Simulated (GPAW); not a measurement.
# Cost against accuracy in the optics of WS2 (model structure), part 2 of 2

How far do the settings move the optical read-outs of WS2 (model structure)? The structure is a model built here, which may or may not match a known phase. The cell given below was relaxed beforehand with the unnamed code.

GPAW 26.7.0; DFT, PBE, plane-wave PAW (GPAW data sets), scalar-relativistic, RPA, optical limit.

So far. Step 4 (Tetrahedron sum): The strongest peak goes from 6.68 to 6.71 eV.

**7. Carrier damping, 0.01 eV**

The Drude term's damping is changed.

Contents of df.py:

```python
from gpaw.response.df import DielectricFunction

df = DielectricFunction('full.gpw', frequencies={'type': 'nonlinear', 'domega0': 0.03, 'omega2': 8},
                        ecut=50,
                        eta=0.1,
                        nbands=32,
                        truncation='2D',
                        rate=0.01,
                        txt='df.txt')
for direction in ['x']:
    df.get_polarizability(xc='RPA', direction=direction, filename=f'df_{direction}.csv')
```

Command:

```bash
OMP_NUM_THREADS=1 python df.py
```

Numbers of over 12 decimals in the logs are rounded to 6 here.

Log:

```text
Using integrator: PointIntegrator
NonLinearFrequencyDescriptor(from 0.000 to 89.005 eV, 530 points)
Nonperiodic BCs:  [False False  True]
Using integrator: PointIntegrator
NonLinearFrequencyDescriptor(from 0.000 to 89.005 eV, 530 points)
Nonperiodic BCs:  [False False  True]
Using integrator: PointIntegrator

Calculating chi0 body with:
    Ground state adapter containing:
    Number of spins: 1
    Number of kpoints: 576
    Number of irreducible kpoints: 61
    Number of completely occupied states: 12
    Number of partially occupied states: 15

[...]
Integral kind: spectral function wings

Calculating drude chi0 with:
    Number of frequency points:530
    Plasma frequency decay rate: 0.01 eV

    Ground state adapter containing:
    Number of spins: 1
    Number of kpoints: 576
    Number of irreducible kpoints: 61
    Number of completely occupied states: 12
    Number of partially occupied states: 15

Symmetries of q_c:
    Direct symmetries (Uq -> q): 6
    Indirect symmetries (TUq -> q): 6
In total 12 allowed symmetries.

61 groups of equivalent kpoints. 89.409722% reduction.

Integral kind: intraband
Plasma frequency:
[[2.34+0.j 0.  +0.j 0.  -0.j]
 [0.  +0.j 2.34+0.j 0.  +0.j]
 [0.  -0.j 0.  +0.j 0.02+0.j]]
```

Read-outs, printed or worked out from the files:

| Property | Result |
| --- | --- |
| strongest absorbance peak | 6.677 eV |
| peak absorbance | 17.21 % |

The absorbance of the free sheet has structure finer than the step of the table below, so its rows give means over 0.5 eV, whole bins alone (the curve runs from 0.619 to 10.9 eV). Peaks (eV: height): base run 1.04: 11.2, 5.17: 15.9, 6.66: 17.2, 9.09: 12.3, 10.03: 10.9; carrier damping, 0.01 eV 1.04: 9.83, 5.17: 15.9, 6.66: 17.2, 9.09: 12.3.

The runs together. Absorbance of the free sheet against photon energy; means over each step:

| photon energy (eV) | base run (%) | carrier damping, 0.01 eV (%) |
| --- | --- | --- |
| 1.0 | 9.63 | 8.01 |
| 1.5 | 5.84 | 5.06 |
| 2.0 | 4.04 | 3.58 |
| 2.5 | 4.44 | 4.15 |
| 3.0 | 4.69 | 4.49 |
| 3.5 | 5.66 | 5.52 |
| 4.0 | 5.50 | 5.39 |
| 4.5 | 8.13 | 8.04 |
| 5.0 | 13.3 | 13.2 |
| 5.5 | 13.5 | 13.5 |
| 6.0 | 13.2 | 13.1 |
| 6.5 | 15.8 | 15.8 |
| 7.0 | 15.1 | 15.1 |
| 7.5 | 11.4 | 11.4 |
| 8.0 | 8.01 | 7.98 |
| 8.5 | 9.59 | 9.57 |
| 9.0 | 11.5 | 11.5 |
| 9.5 | 10.1 | 10.1 |
| 10.0 | 10.6 | 10.6 |
| 10.5 | 9.61 | 9.59 |

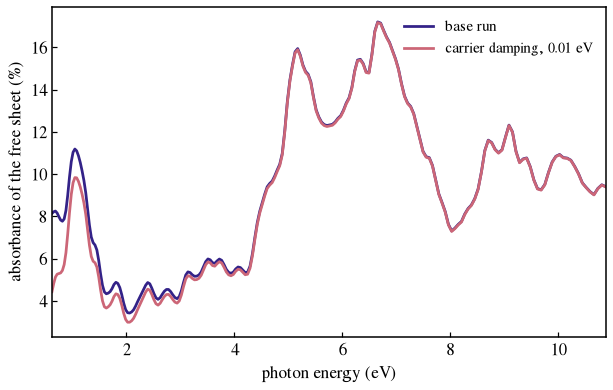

Absorbance of the free sheet, plotted against photon energy.

The strongest peak stays at 6.68 eV.

**8. Fewer bands**

Transitions reach only as high as the empty bands summed, and the bands left out also lower the static response.

df.py, as its differences from that of step 7:

```diff
@@ -5,5 +5,5 @@
                         eta=0.1,
-                        nbands=32,
+                        nbands=19,
                         truncation='2D',
-                        rate=0.01,
+                        rate=0.2,
                         txt='df.txt')
```

Command:

```bash
OMP_NUM_THREADS=1 python df.py
```

Log:

```text
Using integrator: PointIntegrator
NonLinearFrequencyDescriptor(from 0.000 to 83.625 eV, 524 points)
Nonperiodic BCs:  [False False  True]
Using integrator: PointIntegrator
NonLinearFrequencyDescriptor(from 0.000 to 83.625 eV, 524 points)
Nonperiodic BCs:  [False False  True]
Using integrator: PointIntegrator

Calculating chi0 body with:
    Ground state adapter containing:
    Number of spins: 1
    Number of kpoints: 576
    Number of irreducible kpoints: 61
    Number of completely occupied states: 12
    Number of partially occupied states: 15

[...]
Integral kind: spectral function wings

Calculating drude chi0 with:
    Number of frequency points:524
    Plasma frequency decay rate: 0.2 eV

    Ground state adapter containing:
    Number of spins: 1
    Number of kpoints: 576
    Number of irreducible kpoints: 61
    Number of completely occupied states: 12
    Number of partially occupied states: 15

Symmetries of q_c:
    Direct symmetries (Uq -> q): 6
    Indirect symmetries (TUq -> q): 6
In total 12 allowed symmetries.

61 groups of equivalent kpoints. 89.409722% reduction.

Integral kind: intraband
Plasma frequency:
[[2.34+0.j 0.  +0.j 0.  -0.j]
 [0.  +0.j 2.34+0.j 0.  +0.j]
 [0.  -0.j 0.  +0.j 0.02+0.j]]
```

Read-outs, printed or worked out from the files:

```
strongest absorbance peak : 5.163 eV
peak absorbance           : 15.95 %
```

The runs together. The absorbance of the free sheet by photon energy; read off at these points:

| photon energy (eV) | base run (%) | fewer bands (%) |
| --- | --- | --- |
| 1.00 | 10.9 | 10.9 |
| 1.50 | 5.65 | 5.64 |
| 2.00 | 3.52 | 3.51 |
| 2.50 | 4.40 | 4.39 |
| 3.00 | 4.35 | 4.34 |
| 3.50 | 5.95 | 5.94 |
| 4.00 | 5.43 | 5.41 |
| 4.50 | 8.50 | 8.46 |
| 5.00 | 13.8 | 13.8 |
| 5.17 | 15.9 | 15.9 |
| 5.50 | 13.2 | 12.9 |
| 6.00 | 12.9 | - |
| 6.50 | 14.9 | - |
| 6.66 | 17.2 | - |
| 7.00 | 15.3 | - |
| 7.50 | 11.1 | - |
| 8.00 | 7.45 | - |
| 8.50 | 9.18 | - |
| 9.00 | 11.5 | - |
| 9.09 | 12.3 | - |
| 9.50 | 10.2 | - |
| 10.00 | 10.9 | - |
| 10.50 | 9.43 | - |

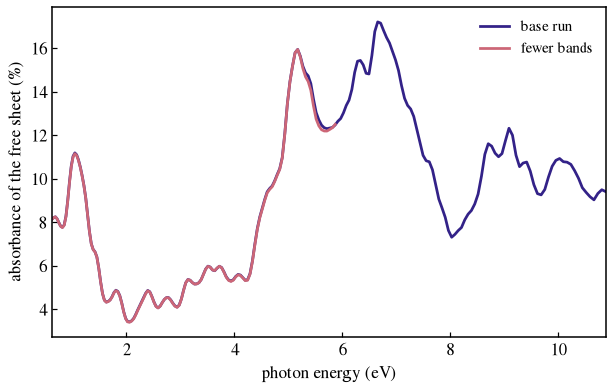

Absorbance of the free sheet, plotted against photon energy.

**9. Summary of results**

* strongest absorbance peak: 6.68 eV
* peak absorbance: 17.2 %

In words: In the base run the highest peak of the absorbance, the carriers’ rise at the lowest energies apart, is 17.2 % of normally incident light, at 6.68 eV (E ∥ x, up to 11 eV). The carriers' damping of 0.2 eV is typed, not computed; it shapes the response at the lowest energies. The run has no spin polarisation; magnetic order or correlation, untested here, could change the spectrum. Spin-orbit coupling is left out although heavy atoms are present. The sum runs over mesh points, so small or evenly spaced maxima can still be ripples of the mesh. The curves end at 11 eV, about where the summed bands run out. GPAW gives the polarisability directly, with the Coulomb interaction cut off across the sheet. In this version of GPAW the matrix elements of the optical limit are incomplete, which can lower ε − 1 by up to a tenth where first-row anions or d states rule, and shift it by more in d metals. GPAW's carrier term has the form −ωp²/(ω + i·rate)², which damps like twice the rate and fails at low energy, so the curves leave the lowest energies out.

[Machine, clock and banner lines and Python warnings are left out of the logs.]

[Logs are printed without paths, hosts, clocks, repeated set-up lines and the standing remarks that a program may print on its own settings, such as how far it seeks lower states.]

[Hosts, paths, dates, database ids (printed as entryN), source tags and the programs' standing remarks are cut or masked in the printed files.]
